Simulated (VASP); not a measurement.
# Electron bands of CdS, by element

Greenockite (CdS) in the hexagonal space group P6₃mc, with a = 4.193 Å and c = 6.831 Å. A PBE calculation by VASP (6 × 6 × 4 k-points). The size of the dots shows how much of each state lies on each element, as shares of the weight projected on atoms.

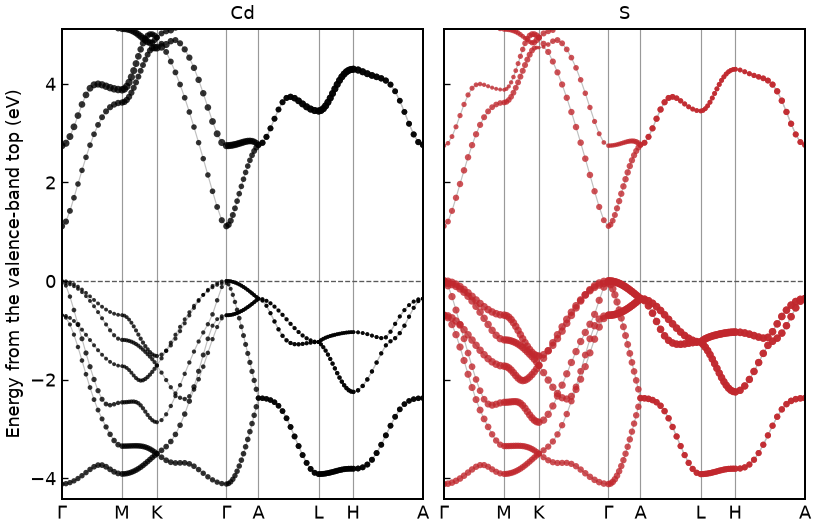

At the valence-band top, at Γ, 80 % of the weight lies on S and 20 % on Cd. At the conduction-band bottom, at Γ, 57 % of the weight lies on Cd and 43 % on S. Both band edges lie at Γ on this path. The smallest gap on the path, 1.11 eV, is a vertical one to within 0.01 eV. Gaps from PBE tend to fall short of measured ones, often by a third or more. The run leaves out spin–orbit coupling, which splits some of these bands by up to a few tenths of an eV.

The run (VASP, SCF and bands, PBE, CdS, 4 atoms, k-mesh 6×6×4, cutoff 400 eV) took 80 s on 4 MPI ranks of AMD EPYC 7R43 (Zen 3), shared host.
